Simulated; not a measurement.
# Charge state +1 of V_Li in LiMgVO4 (Cmcm)

How does the lattice of LiMgVO4 (Cmcm) respond to V_Li at charge +1, and which states lie at the filling edge? The model is a cell of 56 host atoms with 1 Li taken out.

Program: an electronic-structure code. Level of theory: plane-wave PAW DFT, PBEsol; relaxation and single points of a defect supercell at fixed charge in a uniform background. Results are calculated unless marked as measured.

## 1. The structure

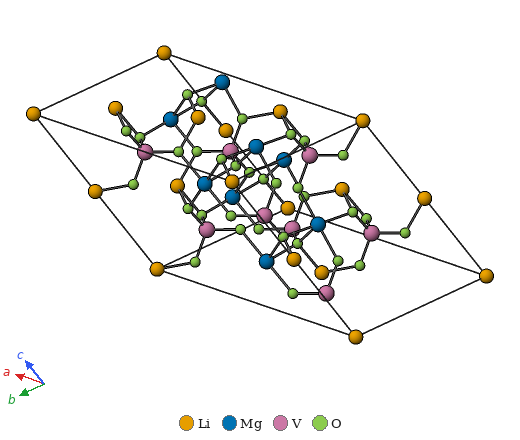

Start, viewed from a free direction; lithium orange, magnesium blue, vanadium pink, oxygen green. Bonds to atoms that aren't drawn are left out. Some periodic images of atoms are drawn too.

The cell holds 55 atoms: 7 Li, 8 Mg, 8 V and 32 O. Its edges and angles: a = 10.594 Å, b = 8.385 Å, c = 10.248 Å, α = 68.5°, β = 47.4°, γ = 64.1°. It derives from LiMgVO4 (space group Cmcm). Nearest the centre at fractional (0.544, 0.706, 0.294): O24 at 1.93 Å, O54 at 1.93 Å, O51 at 2.08 Å, O30 at 2.08 Å, V22 at 2.64 Å, O50 at 3.08 Å, O28 at 3.08 Å, V18 at 3.12 Å. The cell carries charge +1.

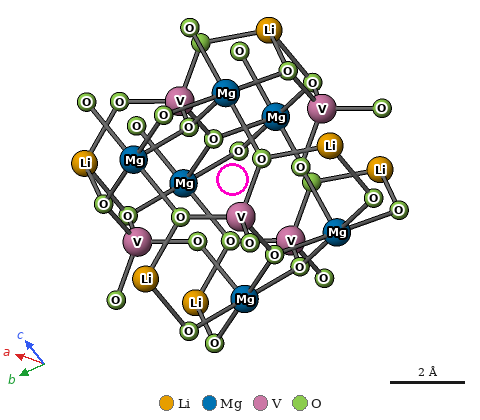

The atoms within 5 Å of the centre. A ring marks the centre wherever it is empty.

Known beforehand: the electronic dielectric constant, (3.63, 3.69, 3.60), and the static one, (12.15, 8.58, 7.38), from a response run on this crystal (DFPT, PBEsol) at that run's own cell.

The cell's shortest repeat is 8.4 Å.

The run is spin-polarised, with the moment locked to 2 μB.

## 2. Geometry, PBEsol

Random displacements of about 0.05 Å break the site symmetry at the start, so that the relaxation can reach a distorted minimum if there is one. Forces are taken at one point at (¼, ¼, ¼). The cell holds 1 electron fewer than the neutral one, with a uniform background that keeps it neutral on the whole. The moment is locked at 2 μB to get this spin state; other moments, where tried, are runs of their own.

The input, qp1_M2.relax/input.yaml:

```yaml
crystal:
  lattice:
    - [0.0, 8.5717248, 6.22503206]
    - [5.61714234, 0.0, 6.22503206]
    - [5.61714234, 8.5717248, 0.0]
  atoms:
    - { symbol: Li, position: [0.4561773, 0.2938227, 0.2061773] }
    - { symbol: Li, position: [0.4561773, 0.2938227, 0.7061773] }
    - { symbol: Li, position: [0.9561773, 0.7938227, 0.2061773] }
    - { symbol: Li, position: [0.9561773, 0.7938227, 0.7061773] }
    - { symbol: Li, position: [0.0438227, 0.2061773, 0.2938227] }
    - { symbol: Li, position: [0.0438227, 0.2061773, 0.7938227] }
    - { symbol: Li, position: [0.5438227, 0.7061773, 0.7938227] }
    - { symbol: Mg, position: [0.0, 0.5, 0.0] }
    - { symbol: Mg, position: [0.0, 0.5, 0.5] }
    - { symbol: Mg, position: [0.5, 0.0, 0.0] }
    - { symbol: Mg, position: [0.5, 0.0, 0.5] }
    - { symbol: Mg, position: [0.25, 0.75, 0.25] }
    - { symbol: Mg, position: [0.25, 0.75, 0.75] }
    - { symbol: Mg, position: [0.75, 0.25, 0.25] }
    - { symbol: Mg, position: [0.75, 0.25, 0.75] }
    - { symbol: V, position: [0.30234376, 0.44765624, 0.05234376] }
    - { symbol: V, position: [0.30234376, 0.44765624, 0.55234376] }
    - { symbol: V, position: [0.80234376, 0.94765624, 0.05234376] }
    - { symbol: V, position: [0.80234376, 0.94765624, 0.55234376] }
    - { symbol: V, position: [0.19765624, 0.05234376, 0.44765624] }
    - { symbol: V, position: [0.19765624, 0.05234376, 0.94765624] }
    - { symbol: V, position: [0.69765624, 0.55234376, 0.44765624] }
    - { symbol: V, position: [0.69765624, 0.55234376, 0.94765624] }
    - { symbol: O, position: [0.35567399, 0.61446977, 0.38553023] }
    - { symbol: O, position: [0.35567399, 0.61446977, 0.88553023] }
    - { symbol: O, position: [0.85567399, 0.11446977, 0.38553023] }
    - { symbol: O, position: [0.85567399, 0.11446977, 0.88553023] }
    - { symbol: O, position: [0.25754378, 0.99245622, 0.26235582] }
    - { symbol: O, position: [0.25754378, 0.99245622, 0.76235582] }
    - { symbol: O, position: [0.75754378, 0.49245622, 0.26235582] }
    - { symbol: O, position: [0.75754378, 0.49245622, 0.76235582] }
    - { symbol: O, position: [0.24245622, 0.50754378, 0.23764418] }
    - { symbol: O, position: [0.24245622, 0.50754378, 0.73764418] }
    - { symbol: O, position: [0.74245622, 0.00754378, 0.23764418] }
    - { symbol: O, position: [0.74245622, 0.00754378, 0.73764418] }
    - { symbol: O, position: [0.36446977, 0.10567399, 0.39432601] }
    - { symbol: O, position: [0.36446977, 0.10567399, 0.89432601] }
    - { symbol: O, position: [0.86446977, 0.60567399, 0.39432601] }
    - { symbol: O, position: [0.86446977, 0.60567399, 0.89432601] }
    - { symbol: O, position: [0.14432601, 0.88553023, 0.11446977] }
    - { symbol: O, position: [0.14432601, 0.88553023, 0.61446977] }
    - { symbol: O, position: [0.64432601, 0.38553023, 0.11446977] }
    - { symbol: O, position: [0.64432601, 0.38553023, 0.61446977] }
    - { symbol: O, position: [0.48764418, 0.26235582, 0.49245622] }
    - { symbol: O, position: [0.48764418, 0.26235582, 0.99245622] }
    - { symbol: O, position: [0.98764418, 0.76235582, 0.49245622] }
    - { symbol: O, position: [0.98764418, 0.76235582, 0.99245622] }
    - { symbol: O, position: [0.01235582, 0.23764418, 0.00754378] }
    - { symbol: O, position: [0.01235582, 0.23764418, 0.50754378] }
    - { symbol: O, position: [0.51235582, 0.73764418, 0.00754378] }
    - { symbol: O, position: [0.51235582, 0.73764418, 0.50754378] }
    - { symbol: O, position: [0.13553023, 0.39432601, 0.10567399] }
    - { symbol: O, position: [0.13553023, 0.39432601, 0.60567399] }
    - { symbol: O, position: [0.63553023, 0.89432601, 0.10567399] }
    - { symbol: O, position: [0.63553023, 0.89432601, 0.60567399] }
  host:
    repeats: [1, 1, 1]
    atoms:
      - { symbol: Li, position: [0.4561773, 0.2938227, 0.2061773] }
      - { symbol: Li, position: [0.4561773, 0.2938227, 0.7061773] }
      # ... 54 more atoms of the perfect host
total_charge: 1
basis:
  ecutwfc: 420
  xc_grid: 2
hamiltonian:
  xc: pbesol
kpoints:
  mp_grid: { grid: [1, 1, 1], shift: [0.25, 0.25, 0.25] }
magnetization:
  spin_polarized: true
  initial_magnetization: 2
  spin_locking: { lock_magnetization: hard }
scf:
  occupations: { method: fixed }
  max_iter: 80
output:
  forces: true
  charged_corrections:
    epsilon: [3.63, 3.69, 3.6]
    static_epsilon: [12.15, 8.58, 7.38]
    defect_position: [0.543823, 0.706177, 0.293823]
relax:
  f_tol: 0.02
  max_steps: 80
  random_displacement: { amplitude: 0.05, seed: 5107 }
checkpoint:
  write: "../qp1_M2.relax.run"
  compress: false
  write_wavefunctions: true
  write_every: 100000
```

On the command line:

```bash
dft run input.yaml --threads 4 --pin off --max-ram 7536MiB --backend cpu --events-out ev --progress --plain --runs-dir out
```

Numbers of over 12 decimals in the logs are rounded to 6 here.

Output:

```text
[... repeated set-up lines and file paths are left out, and long positions are rounded to six places ...]
Engine: dft, aarch64-unknown-linux-gnu
Pseudopotentials: kind: paw
Pseudopotential: Li, paw, valence charge 3, recommended cutoff 420 eV (normal), Li.paw
Pseudopotential: Mg, paw, valence charge 10, recommended cutoff 420 eV (normal), Mg.paw
Pseudopotential: V, paw, valence charge 13, recommended cutoff 420 eV (normal), V.paw
Pseudopotential: O, paw, valence charge 6, recommended cutoff 420 eV (normal), O.paw
Functional definition: PBEsol
  exchange = pbesol_x
  correlation = pbesol_c
Crystal: 55 atoms, lattice volume = 599.453 Å³
Basis set: ecut = 420 eV, 11639 PW (Γ), exchange–correlation on 144×120×144 points (8 copies of the dense FFT grid, shifted against one another)
Bands: 254, of which v1, the nominal top of the filled ones, is band 198 counted from 1 (197 counted from 0)
Symmetry: 1 space group operations
k-points: 1
Non-local potential: Li, projectors of the file, l = 0: 3, l = 1: 2, l = 2: 1
Non-local potential: Mg, projectors of the file, l = 0: 3, l = 1: 2, l = 2: 1
Non-local potential: V, projectors of the file, l = 0: 3, l = 1: 2, l = 2: 3, l = 3: 1
Non-local potential: O, projectors of the file, l = 0: 2, l = 1: 2, l = 2: 1
PAW form: soft (Blöchl's): semilocal exchange-correlation on the pseudo side does not see the compensation charge
PAW frozen core: Mg, regenerated for the run's functional, and the local potential with it (the file was generated under x = pbe(κ = 0.804, μ = 0.219515), c = pbe(β = 0.066725))
PAW frozen core: V, regenerated for the run's functional, and the local potential with it (the file was generated under x = pbe(κ = 0.804, μ = 0.219515), c = pbe(β = 0.066725))
PAW frozen core: O, regenerated for the run's functional, and the local potential with it (the file was generated under x = pbe(κ = 0.804, μ = 0.219515), c = pbe(β = 0.066725))
PAW one-centre angular grid: Li, 110 points (default); XC on 64 Gauss nodes
PAW one-centre angular grid: Mg, 110 points (default); XC on 64 Gauss nodes
PAW one-centre angular grid: V, 590 points (default); XC on 64 Gauss nodes
PAW one-centre angular grid: O, 110 points (default); XC on 64 Gauss nodes
Initial density: superposition of atomic densities (chi_scale 0.1, normalization cell, long waves kept (reshape's long-wave potential 0.18 eV rms))
Starting moments: Σ|m| = 2 μB on 55 of 55 sites
Initial wavefunctions: pseudopotential atomic-orbital guess
Functional: x = pbesol(κ = 0.804, μ = 0.123457), c = pbesol(β = 0.046)
SCF iter   1: F=—  HF=-57820.121143 eV  |F-HF|=—  |Δ(HF+E_count)|=         —  Δρ=6.18e-2 (↑5.12e-2 ↓6.18e-2)  dr2=9.68e1  dr2_m=7.89e-1  M=2.000 μB ∫|m|=2.073 μB  β_m=0.30  ethr=3.10e-3  ⟨swp⟩=4.0  Hψ=1300  notcnv=0  defer=100
preconditioner: auto → Resta (q_TF=auto, 2.546 Å⁻¹)  ε∞=5.9  [insulator: Δε(μ)=0.105 eV  Ē_g=10.940 eV  n_scr=174 (ndim 8)  ℏωp=24.2 eV  f_vac=0.003  ε∞_Penn≈5.9]
spin=Collinear: Resta preconditioning applied to the charge; magnetization (m = ρ↑ − ρ↓) channel mixes plain (no charge-response kernel on spin).
SCF iter   2: F=—  HF=-57810.895594 eV  |F-HF|=—  |Δ(HF+E_count)|=    9.23e0  Δρ=3.39e-2 (↑3.28e-2 ↓3.39e-2)  dr2=2.21e1  dr2_m=2.43e-1  M=2.000 μB ∫|m|=2.092 μB  β_m=0.29  ethr=3.10e-3  ⟨swp⟩=2.5  Hψ=920  notcnv=0  defer=106
SCF iter   3: F=—  HF=-57808.304619 eV  |F-HF|=—  |Δ(HF+E_count)|=    2.59e0  Δρ=2.21e-2 (↑1.89e-2 ↓2.21e-2)  dr2=8.64e0  dr2_m=2.38e-1  M=2.000 μB ∫|m|=2.153 μB  β_m=0.48  ethr=3.10e-3  ⟨swp⟩=2.0  Hψ=734  notcnv=0  defer=104
SCF iter   4: F=—  HF=-57807.569800 eV  |F-HF|=—  |Δ(HF+E_count)|=   7.35e-1  Δρ=2.32e-2 (↑1.21e-2 ↓2.32e-2)  dr2=7.69e0  dr2_m=3.18e-1  M=2.000 μB ∫|m|=2.380 μB  β_m=0.38  ethr=2.18e-3  ⟨swp⟩=2.5  Hψ=886  notcnv=0  defer=103
SCF iter   5: F=—  HF=-57806.817682 eV  |F-HF|=—  |Δ(HF+E_count)|=   7.52e-1  Δρ=5.78e-3 (↑4.36e-3 ↓5.78e-3)  dr2=6.98e-1  dr2_m=1.13e-2  M=2.000 μB ∫|m|=2.413 μB  β_m=0.43  ethr=1.94e-3  ⟨swp⟩=2.0  Hψ=594  notcnv=0  defer=106
SCF iter   6: F=—  HF=-57806.800674 eV  |F-HF|=—  |Δ(HF+E_count)|=   1.70e-2  Δρ=5.21e-3 (↑2.54e-3 ↓5.21e-3)  dr2=3.12e-1  dr2_m=2.98e-2  M=2.000 μB ∫|m|=2.458 μB  β_m=0.47  ethr=1.76e-4  ⟨swp⟩=2.0  Hψ=536  notcnv=0  defer=108
SCF iter   7: F=—  HF=-57806.829588 eV  |F-HF|=—  |Δ(HF+E_count)|=   2.89e-2  Δρ=5.47e-3 (↑1.96e-3 ↓5.47e-3)  dr2=3.40e-1  dr2_m=2.62e-2  M=2.000 μB ∫|m|=2.496 μB  β_m=0.41  ethr=7.87e-5  ⟨swp⟩=2.5  Hψ=590  notcnv=0  defer=108
SCF iter   8: F=—  HF=-57806.819441 eV  |F-HF|=—  |Δ(HF+E_count)|=   1.01e-2  Δρ=3.22e-3 (↑1.16e-3 ↓3.22e-3)  dr2=1.09e-1  dr2_m=1.08e-2  M=2.000 μB ∫|m|=2.505 μB  β_m=0.37  ethr=7.87e-5  ⟨swp⟩=2.0  Hψ=466  notcnv=0  defer=108
SCF iter   9: F=—  HF=-57806.818309 eV  |F-HF|=—  |Δ(HF+E_count)|=   1.13e-3  Δρ=1.21e-3 (↑6.33e-4 ↓1.21e-3)  dr2=1.68e-2  dr2_m=1.71e-3  M=2.000 μB ∫|m|=2.515 μB  β_m=0.45  ethr=2.75e-5  ⟨swp⟩=2.0  Hψ=470  notcnv=0  defer=108
SCF iter  10: F=—  HF=-57806.821811 eV  |F-HF|=—  |Δ(HF+E_count)|=   3.50e-3  Δρ=7.44e-4 (↑4.05e-4 ↓7.44e-4)  dr2=6.70e-3  dr2_m=5.80e-4  M=2.000 μB ∫|m|=2.523 μB  β_m=0.45  ethr=4.25e-6  ⟨swp⟩=2.0  Hψ=599  notcnv=0  defer=108
SCF iter  11: F=—  HF=-57806.823610 eV  |F-HF|=—  |Δ(HF+E_count)|=   1.80e-3  Δρ=4.06e-4 (↑2.28e-4 ↓4.06e-4)  dr2=2.11e-3  dr2_m=1.94e-4  M=2.000 μB ∫|m|=2.527 μB  β_m=0.49  ethr=1.69e-6  ⟨swp⟩=2.0  Hψ=704  notcnv=0  defer=108
SCF iter  12: F=—  HF=-57806.824148 eV  |F-HF|=—  |Δ(HF+E_count)|=   5.38e-4  Δρ=2.73e-4 (↑1.35e-4 ↓2.73e-4)  dr2=9.56e-4  dr2_m=7.20e-5  M=2.000 μB ∫|m|=2.529 μB  β_m=0.43  ethr=5.33e-7  ⟨swp⟩=2.0  Hψ=606  notcnv=0  defer=108
SCF iter  13: F=—  HF=-57806.824233 eV  |F-HF|=—  |Δ(HF+E_count)|=   8.50e-5  Δρ=1.36e-4 (↑5.97e-5 ↓1.36e-4)  dr2=2.26e-4  dr2_m=2.09e-5  M=2.000 μB ∫|m|=2.529 μB  β_m=0.50  ethr=2.41e-7  ⟨swp⟩=2.0  Hψ=594  notcnv=0  defer=108
SCF iter  14: F=—  HF=-57806.824267 eV  |F-HF|=—  |Δ(HF+E_count)|=   3.38e-5  Δρ=6.63e-5 (↑3.63e-5 ↓6.63e-5)  dr2=7.74e-5  dr2_m=3.53e-6  M=2.000 μB ∫|m|=2.529 μB  β_m=0.58  ethr=5.70e-8  ⟨swp⟩=2.0  Hψ=523  notcnv=0  defer=108
SCF iter  15: F=—  HF=-57806.824295 eV  |F-HF|=—  |Δ(HF+E_count)|=   2.87e-5  Δρ=5.60e-5 (↑2.44e-5 ↓5.60e-5)  dr2=3.95e-5  dr2_m=3.49e-6  M=2.000 μB ∫|m|=2.528 μB  β_m=0.65  ethr=1.95e-8  ⟨swp⟩=2.0  Hψ=599  notcnv=0  defer=108
SCF iter  16: F=—  HF=-57806.824301 eV  |F-HF|=—  |Δ(HF+E_count)|=   5.02e-6  Δρ=3.84e-5 (↑2.57e-5 ↓3.84e-5)  dr2=2.68e-5  dr2_m=6.88e-7  M=2.000 μB ∫|m|=2.528 μB  β_m=0.55  ethr=9.97e-9  ⟨swp⟩=2.0  Hψ=597  notcnv=0  defer=108
[...]
relax step   8: F+E_penalty+E_count = -57808.22345278 eV  Δ(F+E_penalty+E_count) = -1.618e-4 eV  max|allowed force component| = 3.427e-2 eV/Å  Δτ_max = 0.0060 Å  (14 SCF iters, accepted)
SCF iter   1: F=—  HF=-57808.222736 eV  |F-HF|=—  |Δ(HF+E_count)|=         —  Δρ=1.76e-4 (↑5.73e-5 ↓1.76e-4)  dr2=2.67e-4  dr2_m=3.41e-5  M=2.000 μB ∫|m|=2.518 μB  β_m=0.30  ethr=1.92e-7  ⟨swp⟩=4.5  Hψ=916  notcnv=0  defer=108
SCF iter   2: F=—  HF=-57808.222783 eV  |F-HF|=—  |Δ(HF+E_count)|=   4.71e-5  Δρ=2.02e-4 (↑5.20e-5 ↓2.02e-4)  dr2=3.64e-4  dr2_m=4.54e-5  M=2.000 μB ∫|m|=2.519 μB  β_m=0.25  ethr=6.73e-8  ⟨swp⟩=1.0  Hψ=532  notcnv=0  defer=91
SCF iter   3: F=—  HF=-57808.222749 eV  |F-HF|=—  |Δ(HF+E_count)|=   3.37e-5  Δρ=1.06e-4 (↑3.82e-5 ↓1.06e-4)  dr2=8.85e-5  dr2_m=1.38e-5  M=2.000 μB ∫|m|=2.518 μB  β_m=0.24  ethr=6.73e-8  ⟨swp⟩=2.0  Hψ=424  notcnv=0  defer=91
SCF iter   4: F=—  HF=-57808.223567 eV  |F-HF|=—  |Δ(HF+E_count)|=   8.18e-4  Δρ=5.60e-5 (↑2.72e-5 ↓5.60e-5)  dr2=2.20e-5  dr2_m=3.95e-6  M=2.000 μB ∫|m|=2.519 μB  β_m=0.27  ethr=2.23e-8  ⟨swp⟩=1.0  Hψ=417  notcnv=0  defer=91
SCF iter   5: F=—  HF=-57808.223567 eV  |F-HF|=—  |Δ(HF+E_count)|=   4.05e-9  Δρ=3.54e-5 (↑1.50e-5 ↓3.54e-5)  dr2=1.18e-5  dr2_m=1.38e-6  M=2.000 μB ∫|m|=2.519 μB  β_m=0.24  ethr=5.56e-9  ⟨swp⟩=2.0  Hψ=523  notcnv=0  defer=91
SCF iter   6: F=—  HF=-57808.223567 eV  |F-HF|=—  |Δ(HF+E_count)|=   4.02e-7  Δρ=7.93e-6 (↑6.04e-6 ↓7.93e-6)  dr2=6.91e-7  dr2_m=1.03e-7  M=2.000 μB ∫|m|=2.519 μB  β_m=0.28  ethr=2.98e-9  ⟨swp⟩=1.5  Hψ=418  notcnv=0  defer=91
SCF iter   7: F=—  HF=-57808.223567 eV  |F-HF|=—  |Δ(HF+E_count)|=   3.03e-8  Δρ=5.69e-6 (↑4.10e-6 ↓5.69e-6)  dr2=2.84e-7  dr2_m=4.63e-8  M=2.000 μB ∫|m|=2.519 μB  β_m=0.37  ethr=1.74e-10  ⟨swp⟩=2.5  Hψ=624  notcnv=0  defer=91
SCF iter   8: F=—  HF=-57808.223567 eV  |F-HF|=—  |Δ(HF+E_count)|=   4.24e-8  Δρ=3.50e-6 (↑2.42e-6 ↓3.50e-6)  dr2=1.14e-7  dr2_m=1.58e-8  M=2.000 μB ∫|m|=2.519 μB  β_m=0.42  ethr=7.17e-11  ⟨swp⟩=3.0  Hψ=711  notcnv=0  defer=91
iter 9 did not close the SCF: its close was put off for a magnetic moment that had not settled (scf_convergence_deferred on its scf_iter line)
SCF iter   9: F=-57808.223567 eV  HF=-57808.223567 eV  |F-HF|=7.28e-9  |Δ(HF+E_count)|=   2.52e-8  Δρ=1.27e-6 (↑8.25e-7 ↓1.27e-6)  dr2=2.14e-8  dr2_m=1.83e-9  M=2.000 μB ∫|m|=2.519 μB  β_m=0.42  ethr=2.53e-11  ⟨swp⟩=3.0  Hψ=1255  notcnv=0
SCF iter  10: F=-57808.223567 eV  HF=-57808.223567 eV  |F-HF|=1.12e-9  |Δ(HF+E_count)|=   2.90e-9  Δρ=7.13e-7 (↑4.97e-7 ↓7.13e-7)  dr2=6.38e-9  dr2_m=4.35e-10  M=2.000 μB ∫|m|=2.519 μB  ethr=5.40e-12  ⟨swp⟩=1.0  Hψ=1125  notcnv=0
SCF 9 converged in 10 iterations: F = -57808.223567 eV  dr2 = 6.38e-9
relax step   9: F+E_penalty+E_count = -57808.22356693 eV  Δ(F+E_penalty+E_count) = -1.141e-4 eV  max|allowed force component| = 2.684e-3 eV/Å  Δτ_max = 0.0023 Å  (10 SCF iters, accepted)
NSCF: frozen V_eff on 1 k-points
the band table was solved once a step of the walk had ended and its energy, with any forces and stress, was formed, with the checks that follow a solve (2097 applications of the Hamiltonian). They found nothing against the state; [...]
SCF converged after 10 iterations
Stability checked in part: among states of this total moment the steps that led to this state did not find it unstable. No probe was made; neither looks for a lower state of another moment (fixed_total_moment; see scf.lower_state_search)
Magnetization: 2.0000 μB (199.0000 up, 197.0000 down)
Absolute magnetization: 2.5200 μB (∫|ρ↑−ρ↓|, with the PAW one-centre terms)
Spin contamination: 0.0076 ħ² per cell (⟨S²⟩ above its minimum at these occupations)
Per-site moments (μB) at R_I (Å): [(-0.000360275, 0.788781), (-0.00046392, 0.793191), (-0.00047098, 0.793411), [... 52 left out ...]
Free energy (F): -57808.223567 eV
Harris-Foulkes:  -57808.223567 eV  (|F-HF|=1.12e-9)
Internal energy: -57808.223567 eV  (E = F + TS)
E sigma→0 (E₀):  -57808.223567 eV
Fermi energy:    4.954074 (↑ 4.823748, ↓ 4.954074) eV
--- Per-component energies (eV) ---
  E_band       = -5843.722777
  E_kinetic    = 9044.613821
  E_local      = -36392.832778  (includes V_loc(G=0)·N_el)
  E_nonlocal   = 1684.434439
  E_hartree    = 13746.817214
  E_xc         = -3666.376477
  E_vxc        = -4697.858550  (∫ρ·V_xc dr)
  E_paw        = -15926.913110  (= ΣΔE_a)
  E_vpaw       = -2975.794926  (= ΣTr[D̂ρ^β])
  E_aug_tail   = 0.080809  (compensation charges beyond the density's cutoff)
  E_ewald      = -26300.845029
  E_core_change = 2.797544  (= ΣΔE_core)
  E_smearing   = -0.000000  (= −TS)
  E_closure    = 0.000000  (closes the sum)
  E_deformation_potential = 15.403329  (in the stress; not in F)
  Σ components = -57808.223567   (vs F -57808.223567, Δ=0.00e0)
--- Forces (eV/Å), atoms counted from 1 ---
  atom   1  Li     0.00020705     0.00042547     0.00154697
  atom   2  Li     0.00014903    -0.00001686     0.00115406
  [... 14 atoms left out ...]
  atom  17  V     -0.00141149    -0.00014838     0.00021467
  atom  18  V     -0.00047515     0.00112127     0.00025396
  [... 3 atoms left out ...]
  atom  22  V     -0.00081814    -0.00096457     0.00268350
  [... 1 atom left out ...]
  atom  24  O      0.00027151     0.00109926    -0.00029110
  [... 3 atoms left out ...]
  atom  28  O     -0.00039961     0.00018617     0.00043609
  [... 1 atom left out ...]
  atom  30  O     -0.00051623     0.00059839    -0.00064373
  [... 10 atoms left out ...]
  atom  41  O     -0.00043495    -0.00135737     0.00004154
  [... 8 atoms left out ...]
  atom  50  O     -0.00019965     0.00103669     0.00050973
  atom  51  O      0.00022735    -0.00006901    -0.00160861
  [... 2 atoms left out ...]
  atom  54  O     -0.00001824    -0.00111371    -0.00031685
  [... 1 atom left out ...]
  max |Σ_I F_I| component: 2.34e-5 eV/Å
--- Charged-cell corrections in eV (Makov–Payne, q = +1.000 e, ε = [12.150, 8.580, 7.380]) ---
  F (periodic)     = -57808.223567  (uncorrected; the corrections below are reported, never added to it)
  E_corr1          = +0.266744  (monopole, q²α_M/2ε̄L, of the cell on which ε is isotropic)
  F Makov-Payne    = -57807.956823  (F + E_corr1; no measured alignment; for a localised charge, not one spread in a band: unchecked)
  no potential alignment in this run, which stands beside a crystal: run the host's input off dft write-host-input, and read the two finished runs by dft place-levels (neither reads a slab, a wire or a sheet, whose cell leaves a vacuum)
--- Band table (eV) ---
  k-point 0 ↑: bands = ["-66.8717", "-66.8626", "-66.8277", "-66.8132", [... 246 left out ...] "14.9276", "15.0149", "15.2608", "15.4684"]
  k-point 0 ↓: bands = ["-66.8722", "-66.8630", "-66.8281", "-66.8136", [... 246 left out ...] "14.9695", "15.0458", "15.2817", "15.4983"]
--- Relaxed structure (9 steps of the walk, 9 accepted, 0 SCFs on fresh bases) ---
  F+E_penalty+E_count = -57808.22356693 eV   max|allowed force component| = 2.684e-3 eV/Å
  atoms:
    - { symbol: Li, position: [0.457535, 0.294408, 0.203827] }
    - { symbol: Li, position: [0.457803, 0.294609, 0.703792] }
    [... 14 atoms left out ...]
    - { symbol: V, position: [0.302784, 0.446699, 0.551681] }
    - { symbol: V, position: [0.802542, 0.947050, 0.052038] }
    [... 3 atoms left out ...]
    - { symbol: V, position: [0.696510, 0.554412, 0.444412] }
    [... 1 atom left out ...]
    - { symbol: O, position: [0.349070, 0.612036, 0.387279] }
    [... 3 atoms left out ...]
    - { symbol: O, position: [0.254747, 0.995116, 0.260366] }
    [... 1 atom left out ...]
    - { symbol: O, position: [0.769116, 0.480626, 0.261177] }
    [... 10 atoms left out ...]
    - { symbol: O, position: [0.144820, 0.884518, 0.612840] }
    [... 8 atoms left out ...]
    - { symbol: O, position: [0.511458, 0.738962, 0.003564] }
    - { symbol: O, position: [0.513090, 0.738415, 0.516767] }
    [... 2 atoms left out ...]
    - { symbol: O, position: [0.636860, 0.898709, 0.100908] }
    [... 1 atom left out ...]
```

Run time: 3.4 min. Hardware: 4 threads of Arm Neoverse V1, shared host; peak memory 1.9 GiB.

[end of part 1 of 2]

[Logs are printed without paths, hosts, clocks, repeated set-up lines and the standing remarks that a program may print on its own settings, such as how far it seeks lower states.]

[Hosts, paths, dates, database ids (printed as entryN), source tags and the programs' standing remarks are cut or masked in the printed files.]

[A defect's name tells the site on which it was built; relaxed atoms can leave that site.]

[For some hosts the program warned that the k-mesh of the response run may be too coarse for force constants and the static dielectric constant; such warnings are not shown here.]
